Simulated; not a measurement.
# Geometry relaxation of PbO (part 1 of 3)

- system: PbO (Pca2₁, 8 atoms in the cell)
- method: DFT, PBE-D3(BJ), plane waves, PAW, no spin polarisation

The structure derives from a Materials Project entry.

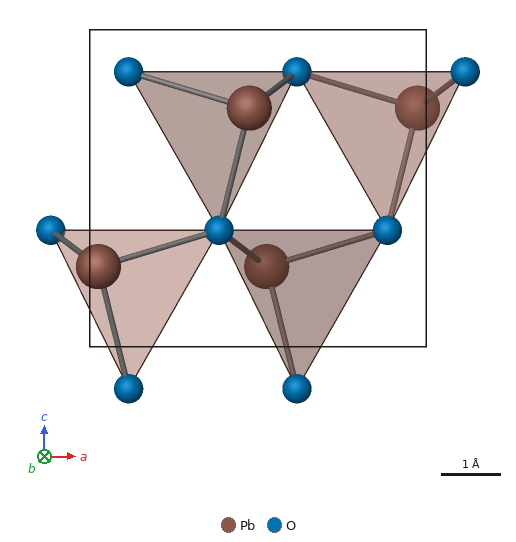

Figure 1. The input geometry (polyhedral view of the cell of the calculation, along the b axis; polyhedra are completed across the faces of the cell). An atom can appear more than once, as a periodic image.

**Input file**
```yaml
crystal:
  lattice:
    - [5.79079, 0.0, 0.0]
    - [0.0, 5.95512, 0.0]
    - [0.0, 0.0, 5.4517]
  atoms:
    - { symbol: Pb, position: [0.474081, 0.278627, 0.752484] }
    - { symbol: Pb, position: [0.974081, 0.721373, 0.752484] }
    - { symbol: Pb, position: [0.525919, 0.721373, 0.252484] }
    - { symbol: Pb, position: [0.025919, 0.278627, 0.252484] }
    - { symbol: O, position: [0.115667, 0.384477, 0.86705] }
    - { symbol: O, position: [0.615667, 0.615523, 0.86705] }
    - { symbol: O, position: [0.384333, 0.384477, 0.36705] }
    - { symbol: O, position: [0.884333, 0.615523, 0.36705] }
kpoints:
  mp_grid: { grid: [4, 4, 4] }
hamiltonian:
  xc: pbe
  dispersion: d3bj
scf:
  occupations: { method: fermi_dirac, width: 0.02 }
relax:
  f_tol: 0.005
  cell: {}
output:
  write_density: true
  write_potential: true
  elf: true
  volumetric_format: npy
```

Launch command:
```bash
dft run input.yaml --threads 4 --pin off --max-ram 5529MiB --backend cpu --events-out ev --progress --plain --runs-dir out
```

**What the program printed**
```
Engine: dft, aarch64-unknown-linux-gnu
Pseudopotentials: kind: paw
Pseudopotential: Pb, paw, valence charge 14, recommended cutoff 420 eV (normal), Pb.paw
Pseudopotential: O, paw, valence charge 6, recommended cutoff 420 eV (normal), O.paw
Functional definition: PBE
  parameter kappa = 0.804
  parameter beta = 0.06672455060314922
  exchange = pbe_x(kappa = kappa, mu = beta*pi^2/3)
  correlation = pbe_c(beta = beta)
Crystal: 8 atoms, lattice volume = 188.001 Å³
Basis set: ecut = 420 eV, 3683 PW (Γ), exchange–correlation on 80×80×80 points (8 copies of the dense FFT grid, shifted against one another)
Bands: 48, of which v1, the nominal top of the filled ones, is band 40 counted from 1 (39 counted from 0)
Symmetry: 4 space group operations
Space group: Pca21 (ITA 29), of the structure as read, at distance tolerance 5.7e-5 Å
k-points: 27 of 64 (time reversal used)
Non-local potential: Pb, projectors of the file, l = 0: 2, l = 1: 2, l = 2: 2, l = 3: 2
Non-local potential: O, projectors of the file, l = 0: 2, l = 1: 2, l = 2: 1
PAW form: soft (Blöchl's): semilocal exchange-correlation on the pseudo side does not see the compensation charge
PAW one-centre angular grid: Pb, 590 points (default); XC on 64 Gauss nodes
PAW one-centre angular grid: O, 110 points (default); XC on 64 Gauss nodes
Initial density: superposition of atomic densities (neutral atoms: chi_scale 0, normalization atom), corrected by the library's trained network
Initial wavefunctions: pseudopotential atomic-orbital guess
Functional: x = pbe(κ = 0.804, μ = 0.2195149727645171), c = pbe(β = 0.06672455060314922)
SCF iter   1: F=—  HF=-49895.764784 eV  |F-HF|=—  |Δ(HF+E_count)|=         —  Δρ=1.62e-3  dr2=6.79e-3  ethr=1.77e-3  ⟨swp⟩=7.2  Hψ=5726  notcnv=0
preconditioner: auto → Resta (q_TF=auto, 2.366 Å⁻¹)  ε∞=3.6  [insulator: Δε(μ)=2.413 eV  Ē_g=15.019 eV  σ=0.020 eV  W_gap=1.00  n_scr=32 (ndim 8)  ℏωp=24.2 eV  f_vac=0.083  D(μ)=0.00/eV (n_scr^D=0)  ε∞_Penn≈3.6]
SCF iter   2: F=—  HF=-49895.766309 eV  |F-HF|=—  |Δ(HF+E_count)|=   1.53e-3  Δρ=9.21e-4  dr2=9.80e-4  ethr=8.49e-6  ⟨swp⟩=2.9  Hψ=2846  notcnv=0  defer=88
SCF iter   3: F=—  HF=-49895.766646 eV  |F-HF|=—  |Δ(HF+E_count)|=   3.37e-4  Δρ=4.06e-4  dr2=3.55e-4  ethr=1.22e-6  ⟨swp⟩=2.0  Hψ=1950  notcnv=0  defer=88
SCF iter   4: F=—  HF=-49895.766837 eV  |F-HF|=—  |Δ(HF+E_count)|=   1.90e-4  Δρ=1.41e-4  dr2=3.22e-5  ethr=4.44e-7  ⟨swp⟩=2.0  Hψ=1656  notcnv=0  defer=88
SCF iter   5: F=—  HF=-49895.766945 eV  |F-HF|=—  |Δ(HF+E_count)|=   1.09e-4  Δρ=3.31e-5  dr2=2.17e-6  ethr=4.02e-8  ⟨swp⟩=2.4  Hψ=1904  notcnv=0  defer=88
SCF iter   6: F=—  HF=-49895.766948 eV  |F-HF|=—  |Δ(HF+E_count)|=   2.37e-6  Δρ=6.74e-6  dr2=1.08e-7  ethr=2.72e-9  ⟨swp⟩=2.0  Hψ=1640  notcnv=0  defer=88
SCF iter   7: F=-49895.766948 eV  HF=-49895.766948 eV  |F-HF|=5.21e-9  |Δ(HF+E_count)|=   1.89e-7  Δρ=1.60e-6  dr2=5.70e-9  ethr=1.25e-10  ⟨swp⟩=9.0  Hψ=8493  notcnv=0
SCF 1 converged in 7 iterations: F = -49895.766948 eV  dr2 = 5.70e-9
  greatest PAW one-centre occupation: 0.981 electrons in one spin orbital (limit 2), on the Pb atom at site 3 (counted from 0), in its partial waves of l = 2
relax step   1: F+E_penalty+E_count = -49895.76694788 eV  Δ(F+E_penalty+E_count) = +0.000e0 eV  max|allowed force component| = 6.716e-2 eV/Å  Δτ_max = 0.0000 Å  P = -1.415 GPa  Ω = 188.001 Å³  (7 SCF iters, dr2 threshold 1.00e-7 eV, accepted)
Crystal: 8 atoms, lattice volume = 172.521 Å³
Basis set: ecut = 420 eV, 3369 PW (Γ), exchange–correlation on 80×80×80 points (8 copies of the dense FFT grid, shifted against one another)
Initial density: handed on by an earlier stage of this run
Initial wavefunctions: those handed on with the density
iter 1 solved again at ethr=7.86e-5 eV; its pass at ethr=3.10e-3 eV (dr2=6.29e-2 eV) is discarded
SCF iter   1: F=—  HF=-49895.889039 eV  |F-HF|=—  |Δ(HF+E_count)|=         —  Δρ=6.36e-3  dr2=6.79e-2  ethr=7.86e-5  ⟨swp⟩=2.3  Hψ=7400  notcnv=0
preconditioner: auto → Resta (q_TF=auto, 2.400 Å⁻¹)  ε∞=3.8  [insulator: Δε(μ)=2.341 eV  Ē_g=15.106 eV  σ=0.020 eV  W_gap=1.00  n_scr=32 (ndim 8)  ℏωp=25.3 eV  f_vac=0.011  D(μ)=0.00/eV (n_scr^D=0)  ε∞_Penn≈3.8]
SCF iter   2: F=—  HF=-49895.876670 eV  |F-HF|=—  |Δ(HF+E_count)|=   1.24e-2  Δρ=3.12e-3  dr2=1.37e-2  ethr=7.86e-5  ⟨swp⟩=4.1  Hψ=2697  notcnv=0
SCF iter   3: F=—  HF=-49895.875479 eV  |F-HF|=—  |Δ(HF+E_count)|=   1.19e-3  Δρ=1.28e-3  dr2=2.31e-3  ethr=1.71e-5  ⟨swp⟩=4.0  Hψ=2795  notcnv=0
SCF iter   4: F=—  HF=-49895.875351 eV  |F-HF|=—  |Δ(HF+E_count)|=   1.27e-4  Δρ=5.28e-4  dr2=5.49e-4  ethr=2.89e-6  ⟨swp⟩=2.0  Hψ=1869  notcnv=0
SCF iter   5: F=—  HF=-49895.875371 eV  |F-HF|=—  |Δ(HF+E_count)|=   1.97e-5  Δρ=1.56e-4  dr2=5.36e-5  ethr=6.86e-7  ⟨swp⟩=2.0  Hψ=1614  notcnv=0
SCF iter   6: F=—  HF=-49895.875390 eV  |F-HF|=—  |Δ(HF+E_count)|=   1.91e-5  Δρ=3.02e-5  dr2=1.86e-6  ethr=6.70e-8  ⟨swp⟩=2.0  Hψ=1698  notcnv=0
SCF iter   7: F=-49895.875392 eV  HF=-49895.875392 eV  |F-HF|=6.44e-8  |Δ(HF+E_count)|=   1.65e-6  Δρ=4.88e-6  dr2=4.55e-8  ethr=1.00e-9  ⟨swp⟩=10.8  Hψ=9817  notcnv=0
SCF 2 converged in 7 iterations: F = -49895.875392 eV  dr2 = 4.55e-8
  greatest PAW one-centre occupation: 0.981 electrons in one spin orbital (limit 2), on the Pb atom at site 2 (counted from 0), in its partial waves of l = 2
relax step   2: F+E_penalty+E_count = -49895.87539173 eV  Δ(F+E_penalty+E_count) = -1.084e-1 eV  max|allowed force component| = 8.969e-2 eV/Å  Δτ_max = 0.0737 Å  P = +0.230 GPa  Ω = 172.521 Å³  energy of the carried Pulay correction = +2.690e-2 eV  (7 SCF iters, dr2 threshold 8.00e-7 eV, accepted)
[... from here on the SCF iterations and repeated set-up lines of each step are left out, up to the last step ...]
SCF 3 converged in 6 iterations: F = -49895.900440 eV  dr2 = 4.74e-7
relax step   3: F+E_penalty+E_count = -49895.90044011 eV  Δ(F+E_penalty+E_count) = -2.505e-2 eV  max|allowed force component| = 5.107e-1 eV/Å  Δτ_max = 0.1931 Å  P = +1.990 GPa  Ω = 161.510 Å³  energy of the carried Pulay correction = +4.750e-2 eV  (6 SCF iters, dr2 threshold 5.03e-7 eV, accepted)
SCF 4 converged in 6 iterations: F = -49895.960451 eV  dr2 = 3.74e-8
relax step   4: F+E_penalty+E_count = -49895.96045071 eV  Δ(F+E_penalty+E_count) = -6.001e-2 eV  max|allowed force component| = 8.203e-2 eV/Å  Δτ_max = 0.0525 Å  P = +0.173 GPa  Ω = 160.516 Å³  energy of the carried Pulay correction = +4.942e-2 eV  (6 SCF iters, dr2 threshold 8.00e-7 eV, accepted)
SCF 5 converged in 6 iterations: F = -49895.970358 eV  dr2 = 6.53e-9
relax step   5: F+E_penalty+E_count = -49895.97035801 eV  Δ(F+E_penalty+E_count) = -9.907e-3 eV  max|allowed force component| = 6.306e-2 eV/Å  Δτ_max = 0.0302 Å  P = -0.429 GPa  Ω = 164.282 Å³  energy of the carried Pulay correction = +4.219e-2 eV  (6 SCF iters, dr2 threshold 5.21e-7 eV, accepted)
SCF 6 converged in 6 iterations: F = -49895.993579 eV  dr2 = 4.74e-8
relax step   6: F+E_penalty+E_count = -49895.99357864 eV  Δ(F+E_penalty+E_count) = -2.322e-2 eV  max|allowed force component| = 3.439e-2 eV/Å  Δτ_max = 0.0382 Å  P = -0.114 GPa  Ω = 162.033 Å³  energy of the carried Pulay correction = +4.649e-2 eV  (6 SCF iters, dr2 threshold 5.54e-7 eV, accepted)
SCF 7 converged in 6 iterations: F = -49896.004122 eV  dr2 = 5.93e-9
relax step   7: F+E_penalty+E_count = -49896.00412195 eV  Δ(F+E_penalty+E_count) = -1.054e-2 eV  max|allowed force component| = 3.075e-2 eV/Å  Δτ_max = 0.0291 Å  P = -0.101 GPa  Ω = 160.995 Å³  energy of the carried Pulay correction = +4.849e-2 eV  (6 SCF iters, dr2 threshold 1.37e-7 eV, accepted)
SCF 8 converged in 6 iterations: F = -49896.013671 eV  dr2 = 5.03e-9
relax step   8: F+E_penalty+E_count = -49896.01367088 eV  Δ(F+E_penalty+E_count) = -9.549e-3 eV  max|allowed force component| = 3.539e-2 eV/Å  Δτ_max = 0.0355 Å  P = -0.137 GPa  Ω = 159.448 Å³  energy of the carried Pulay correction = +5.150e-2 eV  (6 SCF iters, dr2 threshold 3.50e-7 eV, accepted)
SCF 9 converged in 6 iterations: F = -49895.972111 eV  dr2 = 5.72e-8
relax step   9: F+E_penalty+E_count = -49895.97211120 eV  Δ(F+E_penalty+E_count) = +4.156e-2 eV  max|allowed force component| = 2.138e-1 eV/Å  Δτ_max = 0.1150 Å  P = +1.604 GPa  Ω = 154.270 Å³  energy of the carried Pulay correction = +6.176e-2 eV  (6 SCF iters, dr2 threshold 8.00e-7 eV, rejected (line search))
SCF 10 converged in 9 iterations: F = -49896.016381 eV  dr2 = 1.64e-11
relax step  10: F+E_penalty+E_count = -49896.01638134 eV  Δ(F+E_penalty+E_count) = -2.710e-3 eV  max|allowed force component| = 2.589e-2 eV/Å  Δτ_max = 0.0080 Å  P = -0.162 GPa  Ω = 159.677 Å³  energy of the carried Pulay correction = +5.105e-2 eV  (9 SCF iters, accepted)
SCF 11 converged in 6 iterations: F = -49896.033872 eV  dr2 = 1.52e-8
relax step  11: F+E_penalty+E_count = -49896.03387152 eV  Δ(F+E_penalty+E_count) = -1.749e-2 eV  max|allowed force component| = 2.881e-2 eV/Å  Δτ_max = 0.0838 Å  P = +0.152 GPa  Ω = 157.288 Å³  energy of the carried Pulay correction = +5.574e-2 eV  (6 SCF iters, dr2 threshold 8.34e-8 eV, accepted)
SCF 12 converged in 6 iterations: F = -49895.940749 eV  dr2 = 3.08e-8
relax step  12: F+E_penalty+E_count = -49895.94074873 eV  Δ(F+E_penalty+E_count) = +9.312e-2 eV  max|allowed force component| = 2.125e-1 eV/Å  Δτ_max = 0.1129 Å  P = +1.515 GPa  Ω = 154.548 Å³  energy of the carried Pulay correction = +6.120e-2 eV  (6 SCF iters, dr2 threshold 1.92e-7 eV, rejected (line search))
SCF 13 converged in 9 iterations: F = -49896.032686 eV  dr2 = 5.17e-12
relax step  13: F+E_penalty+E_count = -49896.03268616 eV  Δ(F+E_penalty+E_count) = +1.185e-3 eV  max|allowed force component| = 6.341e-2 eV/Å  Δτ_max = 0.0301 Å  P = -0.317 GPa  Ω = 158.520 Å³  energy of the carried Pulay correction = +5.332e-2 eV  (9 SCF iters, accepted)
SCF 14 converged in 6 iterations: F = -49896.034007 eV  dr2 = 4.27e-10
relax step  14: F+E_penalty+E_count = -49896.03400665 eV  Δ(F+E_penalty+E_count) = -1.320e-3 eV  max|allowed force component| = 1.924e-2 eV/Å  Δτ_max = 0.0077 Å  P = +0.058 GPa  Ω = 158.232 Å³  energy of the carried Pulay correction = +5.388e-2 eV  (6 SCF iters, dr2 threshold 3.58e-7 eV, accepted)
SCF 15 converged in 6 iterations: F = -49896.034809 eV  dr2 = 3.94e-10
relax step  15: F+E_penalty+E_count = -49896.03480863 eV  Δ(F+E_penalty+E_count) = -8.020e-4 eV  max|allowed force component| = 5.373e-4 eV/Å  Δτ_max = 0.0050 Å  P = -0.003 GPa  Ω = 157.916 Å³  energy of the carried Pulay correction = +5.450e-2 eV  (6 SCF iters, dr2 threshold 2.31e-8 eV, accepted)
SCF 16 converged in 6 iterations: F = -49896.014542 eV  dr2 = 5.88e-12
relax step  16: F+E_penalty+E_count = -49896.01454178 eV  Δ(F+E_penalty+E_count) = +2.027e-2 eV  max|allowed force component| = 4.601e-4 eV/Å  Δτ_max = 0.0000 Å  P = -0.259 GPa  Ω = 157.916 Å³  stress off target by 3.02e-1 GPa  SCF on the basis re-selected at this cell (its energy is not comparable with the rows above)  (6 SCF iters)
SCF 17 converged in 6 iterations: F = -49896.018789 eV  dr2 = 1.37e-9
relax step  17: F+E_penalty+E_count = -49896.01878863 eV  Δ(F+E_penalty+E_count) = -4.247e-3 eV  max|allowed force component| = 1.582e-3 eV/Å  Δτ_max = 0.0092 Å  P = -0.004 GPa  Ω = 156.380 Å³  energy of the carried Pulay correction = +3.003e-3 eV  (6 SCF iters, dr2 threshold 2.27e-7 eV, accepted)
iter 1 solved again at ethr=1.16e-7 eV; its pass at ethr=3.10e-3 eV (dr2=9.28e-5 eV) is discarded
SCF iter   1: F=—  HF=-49896.015694 eV  |F-HF|=—  |Δ(HF+E_count)|=         —  Δρ=6.33e-5  dr2=1.12e-6  ethr=1.16e-7  ⟨swp⟩=4.0  Hψ=9565  notcnv=0
preconditioner: auto → Resta (q_TF=auto, 2.440 Å⁻¹)  ε∞=4.0  [insulator: Δε(μ)=2.350 eV  Ē_g=15.243 eV  σ=0.020 eV  W_gap=1.00  n_scr=34 (ndim 8)  ℏωp=26.6 eV  f_vac=0.005  D(μ)=0.00/eV (n_scr^D=0)  ε∞_Penn≈4.0]
SCF iter   2: F=—  HF=-49896.015788 eV  |F-HF|=—  |Δ(HF+E_count)|=   9.41e-5  Δρ=2.93e-5  dr2=1.80e-7  ethr=1.40e-9  ⟨swp⟩=2.4  Hψ=2406  notcnv=0
SCF iter   3: F=—  HF=-49896.015788 eV  |F-HF|=—  |Δ(HF+E_count)|=   4.50e-7  Δρ=7.28e-6  dr2=1.12e-8  ethr=2.24e-10  ⟨swp⟩=2.0  Hψ=2376  notcnv=0
iter 4 did not close the SCF: its close was put off for the readings that it lacked (scf_convergence_deferred on its scf_iter line)
SCF iter   4: F=-49896.015788 eV  HF=-49896.015788 eV  |F-HF|=7.28e-11  |Δ(HF+E_count)|=   3.24e-8  Δρ=3.25e-7  dr2=6.72e-11  ethr=1.40e-11  ⟨swp⟩=2.0  Hψ=2376  notcnv=0
iter 5 did not close the SCF: its close was put off for the readings that it lacked (scf_convergence_deferred on its scf_iter line)
SCF iter   5: F=-49896.015788 eV  HF=-49896.015788 eV  |F-HF|=2.91e-11  |Δ(HF+E_count)|=  5.82e-11  Δρ=7.52e-8  dr2=1.13e-11  ethr=1.00e-12  ⟨swp⟩=1.0  Hψ=1296  notcnv=0
iter 6 did not close the SCF: its close was put off for the readings that it lacked (scf_convergence_deferred on its scf_iter line)
SCF iter   6: F=-49896.015788 eV  HF=-49896.015788 eV  |F-HF|=0.00e0  |Δ(HF+E_count)|=  2.18e-11  Δρ=1.40e-8  dr2=3.34e-13  ethr=1.00e-12  ⟨swp⟩=1.0  Hψ=1296  notcnv=0
iter 7 did not close the SCF: its close was put off for the readings that it lacked (scf_convergence_deferred on its scf_iter line)
SCF iter   7: F=-49896.015788 eV  HF=-49896.015788 eV  |F-HF|=1.46e-11  |Δ(HF+E_count)|=  7.28e-12  Δρ=3.10e-9  dr2=1.67e-14  ethr=1.00e-12  ⟨swp⟩=1.0  Hψ=1296  notcnv=0
SCF iter   8: F=-49896.015788 eV  HF=-49896.015788 eV  |F-HF|=0.00e0  |Δ(HF+E_count)|=  2.18e-11  Δρ=7.22e-10  dr2=8.55e-16  ethr=1.00e-12  ⟨swp⟩=3.8  Hψ=4269  notcnv=0
SCF 18 converged in 8 iterations: F = -49896.015788 eV  dr2 = 8.55e-16
relax step  18: F+E_penalty+E_count = -49896.01578822 eV  Δ(F+E_penalty+E_count) = +3.000e-3 eV  max|allowed force component| = 1.612e-3 eV/Å  Δτ_max = 0.0000 Å  P = -0.027 GPa  Ω = 156.380 Å³  stress off target by 4.67e-2 GPa  SCF on the basis re-selected at this cell (its energy is not comparable with the rows above)  (8 SCF iters)
```

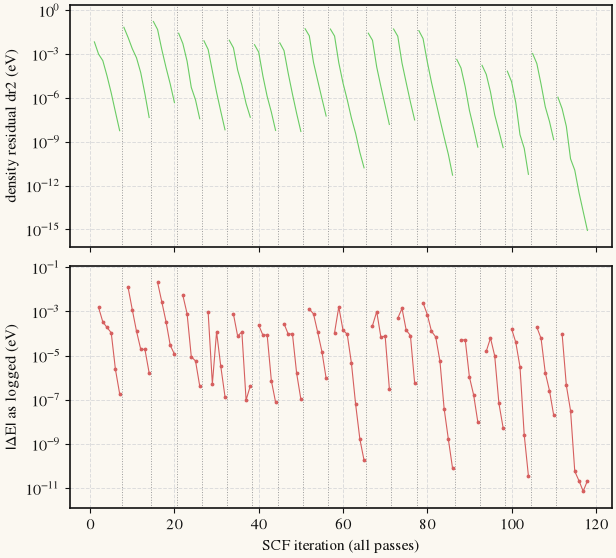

Figure 2. Convergence of the self-consistent field: density residual dr2 and size of the energy change against the SCF iteration. The dotted lines part the SCF passes of the relaxation: geometry steps, rejected trials and re-solves on a re-selected basis. The 18 passes take 6 to 9 iterations each, 118 in all.

Time and hardware: the PBE-D3(BJ) relaxation behind this (8 atoms in its input) needed 90 s on 4 threads of Arm Neoverse V2, with a peak memory of 0.57 GiB. The host was shared with other jobs. The program was a development build.
